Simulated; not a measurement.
# The vacancy V_Li (site 1) in Li2CdCl4 (Imma) at charge 0, part 2 of 2

Aim: the structure, spin and electronic states of V_Li (site 1) in Li2CdCl4 (Imma) with charge 0. The model is a cell of 28 host atoms with 1 Li taken out.

Plane-wave PAW DFT, PBEsol; relaxation and single points of a defect supercell.

So far: Set-up; Geometry, PBEsol.

## 2. Geometry, PBEsol (continued)

Level of this step: plane-wave PAW DFT, PBEsol; relaxation of all atoms of a defect supercell; PAW set soft_1.

Step by step:

| step | energy less that of the first step (eV) | largest force component (eV/Å) |
| --- | --- | --- |
| 1 | 0.0000 | 0.5745 |
| 2 | -0.1866 | 0.2108 |
| 3 | -0.2217 | 0.0735 |
| 4 | -0.2329 | 0.0247 |
| 5 | -0.2341 | 0.0209 |
| 6 | -0.2347 | 0.0212 |
| 7 | -0.2382 | 0.0529 |
| 8 | -0.2481 | 0.0943 |
| 9 | -0.2675 | 0.1125 |
| 10 | -0.2946 | 0.1092 |
| 11 | -0.0966 | 1.4362 |
| 12 | -0.3144 | 0.0719 |
| 13 | -0.3092 | 0.0870 |
| 14 | -0.3193 | 0.0197 |

Relaxation steps 11, 13 were tried and not accepted.

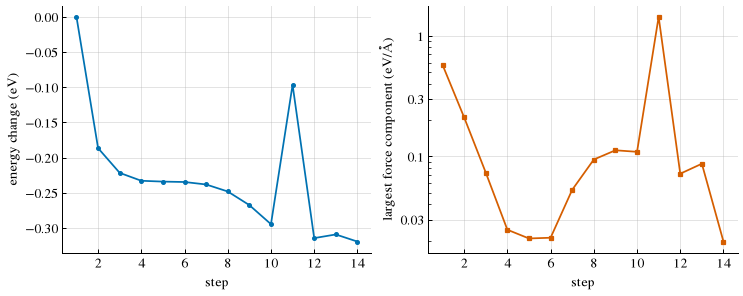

Energy and largest force along the relaxation.

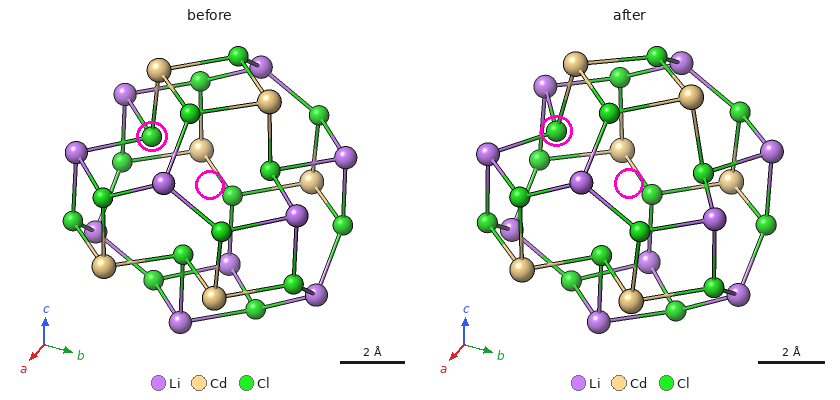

Before and after: the atoms that start within 5 Å of the centre. Cl17, which moves most, is ringed if it is among them. A ring with no atom in it marks the empty centre.

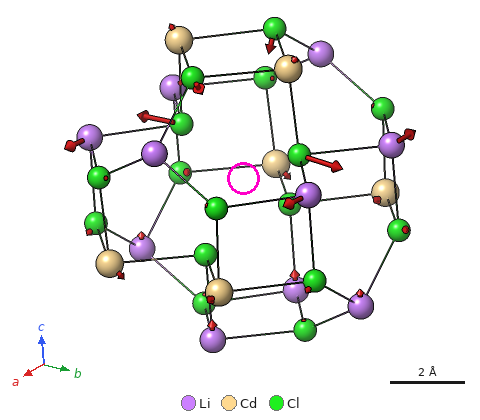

Displacements in the relaxation from the typed sites near the centre, exaggerated, the mean shift taken out; the longest in the cell stands for 0.42 Å. A ring marks the centre wherever it is empty.

The atoms that moved most (Å, from the sites as typed, ahead of the random displacement, the mean shift of all atoms taken out):

| atom | dx | dy | dz | length |
| --- | --- | --- | --- | --- |
| Cl17 | 0.008 | -0.425 | -0.016 | 0.425 |
| Cl13 | 0.005 | 0.420 | -0.019 | 0.420 |
| Li5 | 0.269 | -0.002 | 0.025 | 0.270 |
| Li2 | -0.253 | 0.003 | 0.004 | 0.253 |
| Cl25 | -0.084 | -0.003 | -0.147 | 0.169 |
| Cl20 | 0.078 | 0.003 | -0.134 | 0.155 |
| Li4 | 0.000 | -0.001 | 0.115 | 0.115 |
| Li3 | -0.002 | 0.003 | 0.108 | 0.108 |

The relaxed structure:

```xyz
27
Lattice="7.3811 0.0000 0.0000 0.0000 7.6216 0.0000 0.0000 0.0000 10.4703" Properties=species:S:1:pos:R:3 pbc="T T T"
Li    0.0065    5.7120    1.5461
Li    1.6038    5.7176    7.8462
Li    5.5454    1.9064    2.7153
Li    1.8572    1.9025    2.7217
Li    5.8163    5.7119    7.8668
Li    0.0145    1.9049    8.9622
Li    3.7020    5.7164    3.8149
Cd    0.0026    0.0659    5.1618
Cd    3.6974    3.8495    0.0460
Cd    0.0128    3.7390    5.1600
Cd    3.6994   -0.0411    0.0458
Cl    0.0095    0.1736    2.5672
Cl    3.7073    4.3722    7.8775
Cl    1.8517    5.7203   10.4782
Cl    5.5770    1.9124    5.1860
Cl    0.0113    3.6292    2.5663
Cl    3.7104    7.0517    7.8803
Cl    1.8239    1.8961    5.1944
Cl    5.5464    5.7108   10.4698
Cl    1.9576    1.9067   -0.1044
Cl    5.6341    5.7146    5.2351
Cl    0.0201    3.9273    7.7948
Cl    3.7023    0.1476    2.5814
Cl    1.7670    5.7070    5.2391
Cl    5.4401    1.9005   -0.1174
Cl    0.0145    7.5038    7.7935
Cl    3.7024    3.6634    2.5788
```

The largest force component ends at 0.0197 eV/Å, within the tolerance of 0.02 eV/Å. The energy fell by 0.32 eV, counted from the randomly displaced start.

The atoms nearest to the centre after the run:

| atom | distance (Å) |
| --- | --- |
| Cl18 | 2.413 |
| Cl15 | 2.433 |
| Cl13 | 2.724 |
| Cl17 | 2.732 |
| Cl25 | 4.029 |
| Cl20 | 4.034 |
| Cd9 | 4.262 |
| Cd11 | 4.263 |
| Li6 | 4.304 |

Among the atoms that came to bonding distance: Cl17–Cl13 2.68 Å (from 3.52).

## 3. Single point on the relaxed structure

This run also reports how far each state near the gap is spread, and the spin density at the nuclei.

File q0_M1.point/input.yaml:

```yaml
crystal:
  checkpoint: "../q0_M1.relax.run"
  host: checkpoint
basis:
  ecutwfc: 420
  xc_grid: 2
hamiltonian:
  xc: pbesol
  pseudopotentials: { kind: paw, paw: { folder: soft_1 }, xc_functional: pbe }
kpoints:
  mp_grid: { grid: [1, 1, 1], shift: [0.25, 0.25, 0.25] }
magnetization:
  spin_polarized: true
  initial_magnetization: 1
  spin_locking: { lock_magnetization: hard }
scf:
  occupations: { method: fermi_dirac, width: 0.01 }
  max_iter: 100
output:
  forces: true
  eigenvalues: true
  charged_corrections:
    epsilon: [3.06, 3.23, 3.17]
    static_epsilon: [7.84, 7.61, 7.09]
    defect_position: [0.5, 0.25, 0.642113]
  eigenstates: { localisation: true }
  populations: true
  efg: {}
  band_densities: [{ bands: [v1, v1] }, { bands: [c1, c1] }]
  write_density: true
  write_potential: true
  volumetric_format: npy
checkpoint:
  read: "../q0_M1.relax.run"
  write: "../q0_M1.point.run"
  compress: false
  write_wavefunctions: false
  write_every: 100000
```

Launch:

```bash
$ dft run input.yaml --threads 4 --pin off --max-ram 15073MiB --backend cpu --events-out ev --progress --plain --runs-dir out
```

Numbers of over 12 decimals in the logs are rounded to 6 here.

Log:

```text
[...]
crystal.checkpoint: the structure is that of <dir>, a `relax` run, at its step 14: its result, under pbesol at a charge of 0 e; 27 atoms read, 0 with a starting moment; crystal.structure_sha256 for this input is
Cd: output.efg is read without spin–orbit coupling, which moves field gradients at and beside such atoms by some per cent and up to a factor of two; PAW files take it under magnetization.noncollinear and magnetization.spin_orbit
[...]
Crystal: 27 atoms, lattice volume = 589.010 Å³
Basis set: ecut = 420 eV, 11523 PW (Γ), exchange–correlation on 100×108×144 points (8 copies of the dense FFT grid, shifted against one another)
Bands: 134, of which v1, the nominal top of the filled ones, is band 107 counted from 1 (106 counted from 0)
Symmetry: 1 space group operations
[...]
k-points: 1
[...]
Stability of the state it starts from, as read at its close in the collinear treatment: not read negative (Ritz values of 1 − χ₀K, real part plus size of imaginary part, from 1.0 to 1.1, by its mixing steps under no symmetry); [...]
Starting moments: Σ|m| = 1 μB on 27 of 27 sites; this step starts from the density that it was given
[...]
iter 1 solved again at ethr=2.04e-11 eV; its pass at ethr=3.10e-3 eV (dr2=4.35e-8 eV) is discarded
[...]
SCF iter   2: F=-51168.005156 eV  HF=-51168.005156 eV  |F-HF|=2.55e-8  |Δ(HF+E_count)|=   9.58e-9  Δρ=7.74e-7 (↑7.74e-7 ↓7.44e-7)  dr2=2.24e-8  dr2_m=2.31e-10  M=1.000 μB ∫|m|=1.070 μB  ethr=2.04e-11  ⟨swp⟩=7.0  Hψ=1348  notcnv=0
SCF 1 converged in 2 iterations: F = -51168.005156 eV  dr2 = 2.24e-8
[...]
SCF converged after 2 iterations
Magnetization: 1.0000 μB (107.0000 up, 106.0000 down)
Absolute magnetization: 1.0704 μB (∫|ρ↑−ρ↓|, with the PAW one-centre terms)
[...]
Per-site moments (μB) at R_I (Å): [(-9.971450221564495e-5, 0.956689), (-0.000124553, 0.986172), (8.809156822987246e-5, 1.019247), [... 24 left out ...]
Free energy (F): -51168.005156 eV
[...]
Internal energy: -51168.005156 eV  (E = F + TS)
E sigma→0 (E₀):  -51168.005156 eV
Fermi energy:    2.587756 (↑ 4.578341, ↓ 2.586094) eV
[...]
--- Forces (eV/Å), atoms counted from 1 ---
  atom   1  Li     0.00027835     0.00069770    -0.01102166
  atom   2  Li     0.00687591    -0.00256391     0.00555832
  [... 3 atoms left out ...]
  atom   6  Li    -0.00134249     0.00215487    -0.00193707
  [... 2 atoms left out ...]
  atom   9  Cd    -0.00380695     0.01760626    -0.00643533
  [... 1 atom left out ...]
  atom  11  Cd    -0.00533811    -0.01151593     0.00223621
  [... 1 atom left out ...]
  atom  13  Cl    -0.00802433     0.00300102     0.01425070
  [... 1 atom left out ...]
  atom  15  Cl     0.00312988    -0.00333585    -0.00589686
  [... 1 atom left out ...]
  atom  17  Cl    -0.00937848    -0.00595357     0.01259414
  atom  18  Cl    -0.00910531    -0.01302653    -0.01566137
  [... 1 atom left out ...]
  atom  20  Cl    -0.00457777    -0.00021403    -0.00391126
  [... 1 atom left out ...]
  atom  22  Cl    -0.00536560     0.00871822     0.00634578
  [... 2 atoms left out ...]
  atom  25  Cl     0.00589032    -0.00209943     0.00324028
  [... 2 atoms left out ...]
  max |Σ_I F_I| component: 2.32e-5 eV/Å
--- PAW observables at the nuclei: V_zz in 10²¹ V/m², potentials from the cell's mean, atoms counted from 1 ---
  [... 10 lines on atoms farther from the defect left out ...]
  atom   6  Li V_zz =    -0.049035   η = 0.2453   by run symmetry: allowed
            electrostatic potential = -165.697459 V   contact ρ = 92.942320 e/Å³   contact ρ_s (e/Å³): all electrons -0.000190, valence -0.000187
  [... 4 lines on atoms farther from the defect left out ...]
  atom   9  Cd V_zz =    -1.664276   η = 0.4443   by run symmetry: allowed
[...]
atom  11  Cd V_zz =    -1.551873   η = 0.4796   by run symmetry: allowed
[...]
atom  13  Cl V_zz =   +21.900473   η = 0.2220   by run symmetry: allowed
[...]
atom  15  Cl V_zz =    -6.207602   η = 0.4801   by run symmetry: allowed
[...]
atom  17  Cl V_zz =   +21.791726   η = 0.2227   by run symmetry: allowed
[...]
atom  18  Cl V_zz =    -6.117915   η = 0.4613   by run symmetry: allowed
[...]
atom  20  Cl V_zz =    -6.838378   η = 0.3073   by run symmetry: allowed
[...]
atom  22  Cl V_zz =    -4.389515   η = 0.9249   by run symmetry: allowed
[...]
atom  25  Cl V_zz =    -6.737690   η = 0.3101   by run symmetry: allowed
[...]
--- Band table (eV) ---
[...]
--- Löwdin populations: 27 sites ---
  site symbol       q [e]    m [muB]
     0     Li      2.3319    -0.0001
     1     Li      2.3587    -0.0020
  [... 3 atoms left out ...]
     5     Li      2.3240    -0.0002
  [... 2 atoms left out ...]
     8     Cd     18.6463    -0.0006
  [... 1 atom left out ...]
    10     Cd     18.6467    -0.0003
  [... 1 atom left out ...]
    12     Cl      7.2759     0.4790
  [... 1 atom left out ...]
    14     Cl      7.5685     0.0064
  [... 1 atom left out ...]
    16     Cl      7.2763     0.4773
    17     Cl      7.5662     0.0121
  [... 1 atom left out ...]
    19     Cl      7.5785     0.0088
  [... 1 atom left out ...]
    21     Cl      7.6156     0.0003
  [... 2 atoms left out ...]
    24     Cl      7.5760     0.0142
  [... 2 atoms left out ...]
  spilling = 0.005585 (of n_electrons = 213.000000)
--- Band densities, each state counted as filled ---
  window                                       electrons  max residual (eV)  cut levels
  bands: [v1, v1]                    1.000000 + 1.000000             2.9e-5           0
  bands: [c1, c1]                    1.000000 + 1.000000             2.5e-5           0
```

Wall time 7.9 s (4 threads of Arm Neoverse V2, shared host); peak memory 1.1 GiB; 29 s of CPU time.

States next to the filling edge at the first k-point, on the run's own zero (eigenstates.tsv). The participation number counts the atoms that a state is spread over, of 27; bands count from 0.

| spin | band | energy (eV) | occupation | participation | largest share on | share |
| --- | --- | --- | --- | --- | --- | --- |
| down | 100 | 2.002 | 1.00 | 9.1 | Cl16 | 0.23 |
| down | 101 | 2.086 | 1.00 | 10.8 | Cl18 | 0.17 |
| down | 102 | 2.168 | 1.00 | 10.8 | Cl15 | 0.17 |
| down | 103 | 2.236 | 1.00 | 13.6 | Cl18 | 0.12 |
| down | 104 | 2.275 | 1.00 | 12.3 | Cl12 | 0.15 |
| down | 105 | 2.383 | 1.00 | 6.1 | Cl18 | 0.28 |
| down | 106 | 2.789 | 0.00 | 2.4 | Cl13 | 0.45 |
| down | 107 | 6.804 | 0.00 | 10.8 | Cd9 | 0.19 |
| down | 108 | 7.142 | 0.00 | 9.7 | Cd11 | 0.22 |
| down | 109 | 7.425 | 0.00 | 10.2 | Cd10 | 0.21 |
| down | 110 | 7.673 | 0.00 | 9.8 | Cd8 | 0.21 |
| up | 101 | 1.996 | 1.00 | 9.6 | Cl16 | 0.21 |
| up | 102 | 2.096 | 1.00 | 11.5 | Cl18 | 0.17 |
| up | 103 | 2.173 | 1.00 | 9.9 | Cl15 | 0.20 |
| up | 104 | 2.225 | 1.00 | 13.3 | Cl18 | 0.12 |
| up | 105 | 2.265 | 1.00 | 11.9 | Cl12 | 0.16 |
| up | 106 | 2.373 | 1.00 | 6.0 | Cl18 | 0.28 |
| up | 107 | 6.783 | 0.00 | 10.6 | Cd9 | 0.20 |
| up | 108 | 7.122 | 0.00 | 9.5 | Cd11 | 0.22 |
| up | 109 | 7.418 | 0.00 | 10.1 | Cd10 | 0.21 |
| up | 110 | 7.666 | 0.00 | 9.6 | Cd8 | 0.22 |
| up | 111 | 9.170 | 0.00 | 21.9 | Cd9 | 0.08 |

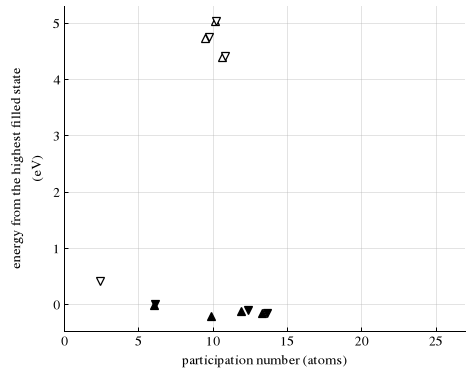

States next to the filling edge at the first k-point: energy against spread. Filled marks are occupied, open marks empty; triangles up and down are the spins.

Under PBEsol at one point at (¼, ¼, ¼), the highest filled state is spin down, spread over 6 of 27 atoms, and the lowest empty one, 0.41 eV above it, is spin down, spread over 2 of 27 atoms.

Löwdin populations of the atoms near the centre, and their excess over far atoms of the same element, which can also hold differences between inequivalent host sites (the log counts sites from 0):

| atom | distance from the centre (Å) | electrons | excess |
| --- | --- | --- | --- |
| Cl18 | 2.41 | 7.566 | -0.025 |
| Cl15 | 2.43 | 7.568 | -0.023 |
| Cl13 | 2.72 | 7.276 | -0.315 |
| Cl17 | 2.73 | 7.276 | -0.315 |
| Cl25 | 4.03 | 7.576 | -0.015 |
| Cl20 | 4.03 | 7.579 | -0.013 |
| Cd9 | 4.26 | 18.646 | - |
| Cd11 | 4.26 | 18.647 | - |

The largest moments in the atoms' spheres: Cl13 0.38, Cl17 0.38, Cl25 0.01, Cl18 0.01, Cl20 0.01, Cl15 0.01 μB.

Isotropic hyperfine couplings from the contact spin densities (Fermi contact term with core polarisation, no dipolar part), the largest:

| atom | isotope | distance from the centre (Å) | contact spin density (e/Å³) | A (MHz) |
| --- | --- | --- | --- | --- |
| Cl13 | 35Cl | 2.72 | 0.532 | 34.6 |
| Cl17 | 35Cl | 2.73 | 0.526 | 34.2 |
| Cd9 | 111Cd | 4.26 | -0.211 | 29.8 |
| Cd11 | 111Cd | 4.26 | -0.200 | 28.2 |
| Cd10 | 111Cd | 4.40 | -0.0227 | 3.2 |
| Cd8 | 111Cd | 4.41 | -0.0195 | 2.8 |
| Li2 | 7Li | 4.49 | -0.00667 | -1.7 |
| Li5 | 7Li | 4.51 | -0.00662 | -1.7 |
| Cl19 | 35Cl | 5.65 | -0.0214 | -1.4 |
| Cl14 | 35Cl | 5.65 | -0.0200 | -1.3 |

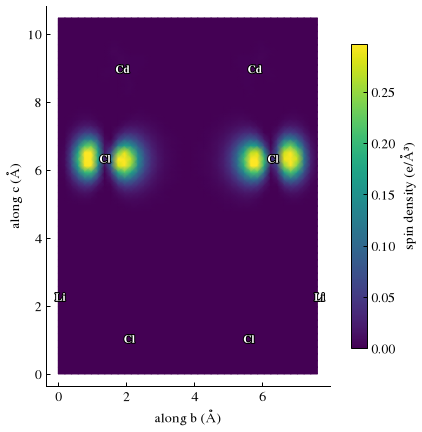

Spin density in the bc plane at fractional x = 0.500, through the centre, with atoms of Li and Cd and Cl within 0.45 Å of it.

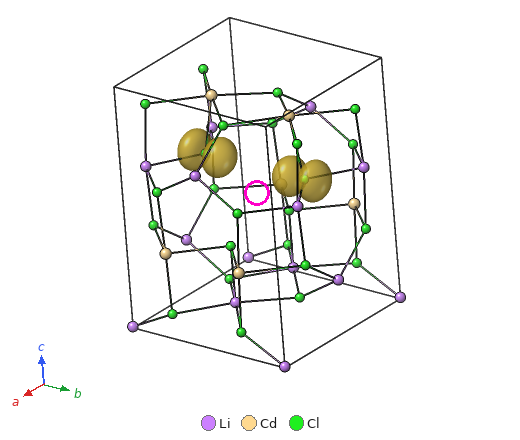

Surface of spin density = 0.036 e/Å³, which holds about 70 % of the integral of its size. A ring marks the centre wherever it is empty.

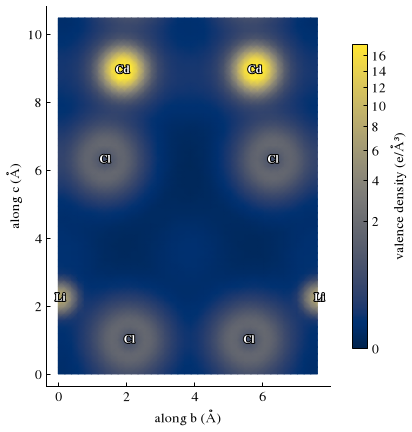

Valence density in the bc plane at fractional x = 0.500, through the centre, with atoms of Li and Cd and Cl within 0.45 Å of it. It is the smooth field of the valence electrons, not physical close to the nuclei. The colour scale is stretched toward low values.

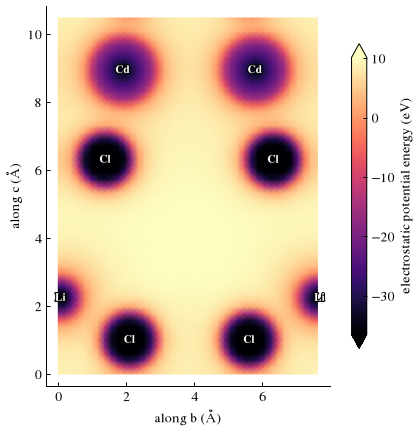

Electrostatic potential energy in the bc plane at fractional x = 0.500, through the centre, with atoms of Li and Cd and Cl within 0.45 Å of it. With pseudopotentials it is smooth inside the atoms' cores, unlike the true potential.

## 4. A series in cutoff

File q0_M1.s0/input.yaml:

```yaml
crystal:
  checkpoint: "../q0_M1.relax.run"
  host: checkpoint
basis:
  ecutwfc: 300
  xc_grid: 2
hamiltonian:
  xc: pbesol
  pseudopotentials: { kind: paw, paw: { folder: soft_1 }, xc_functional: pbe }
kpoints:
  mp_grid: { grid: [1, 1, 1], shift: [0.25, 0.25, 0.25] }
magnetization:
  spin_polarized: true
  initial_magnetization: 1
  spin_locking: { lock_magnetization: hard }
scf:
  occupations: { method: fermi_dirac, width: 0.01 }
  max_iter: 100
output:
  forces: true
  eigenvalues: true
  charged_corrections:
    epsilon: [3.06, 3.23, 3.17]
    static_epsilon: [7.84, 7.61, 7.09]
    defect_position: [0.5, 0.25, 0.642113]
checkpoint:
  write: "../q0_M1.s0.run"
  compress: false
  write_wavefunctions: false
  write_every: 100000
```

Single points on the same structure, on Arm Neoverse V2, shared host:

| setting | threads | energy less the last (eV) | largest force (eV/Å) | SCF cycles | time | peak memory (GiB) |
| --- | --- | --- | --- | --- | --- | --- |
| 300 | 4 | 0.2715 | 0.019 | 11 | 6 s | 0.79 |
| 380 | 4 | 0.0160 | 0.020 | 11 | 7.8 s | 0.99 |
| 460 | 4 | 0.0063 | 0.020 | 11 | 10 s | 1.2 |
| 520 | 4 | 0.0036 | 0.020 | 11 | 12 s | 1.4 |
| 700 | 4 | 0.0007 | 0.020 | 12 | 19 s | 2.0 |
| 800 | 4 | 0.0000 | 0.020 | 12 | 24 s | 2.4 |

From the caveats of place-levels on the PBEsol run of this state at one point at (¼, ¼, ¼), each cut to its opening words:

- charge 0 (1 μB): its alignment with the host at atomic sites is doubtful: the mean over the far sites moves by -0.1059 eV from their farther parts to their nearer, more than [...]
- charge 0 (1 μB): its displacements don't fall off away from the defect: farther atoms stand 0.095 Å off the host's places
- charge 0 (1 μB): flagged: stability check not made

## 5. Results

```
charge                                                                 : 0
total moment                                                           : 1.00 μB, locked in the input
energy gained in the first finished relaxation of this state as set up : 0.32 eV, from the randomly displaced start
largest displacement from the ideal sites                              : 0.42 Å
atoms nearest to the centre                                            : Cl 2.41, Cl 2.43, Cl 2.72, Cl 2.73, Cl 4.03, Cl 4.03 Å
highest filled state at the first k-point                              : spin down, spread over 6 of 27 atoms
lowest empty state at the first k-point                                : 0.41 eV above it, spin down, spread over 2 of 27 atoms
largest moment in an atom's sphere                                     : 0.38 μB on Cl13; 1 other comes within a tenth of that
largest contact hyperfine coupling                                     : 35 MHz (35Cl, Cl13)
```

At charge 0 the cell relaxes by 0.32 eV from its start (a figure that depends in part on that start) in its first finished relaxation; after the last one (PBEsol) atoms stand up to 0.42 Å from the ideal sites; at the first k-point the highest filled state is spread over 6 of 27 atoms and the lowest empty one lies 0.41 eV above it. place-levels (PBEsol) holds charge 0 at 1 μB, and puts (+1/0) at 0.00 eV (with band filling) and (0/−1) at 0.23 eV above the valence top, with a gap of 3.66 eV. The energy fell by 0.319 eV from the randomly displaced start; against the sites as typed, Cl17 ends farthest off, by 0.42 Å, once the mean shift is taken out. What this leaves open: one k-point off the zone centre stands for the whole zone; the images are only 7.4 Å apart; PBEsol makes the gap too small and tends to spread out bound carriers; spin–orbit coupling, which can matter with heavy atoms, is left out.

[Logs are printed without paths, hosts, clocks, repeated set-up lines and the standing remarks that a program may print on its own settings, such as how far it seeks lower states.]

[Hosts, paths, dates, database ids (printed as entryN), source tags and the programs' standing remarks are cut or masked in the printed files.]

[A defect's name tells the site on which it was built; relaxed atoms can leave that site.]

[For some hosts the program warned that the k-mesh of the response run may be too coarse for force constants and the static dielectric constant; such warnings are not shown here.]
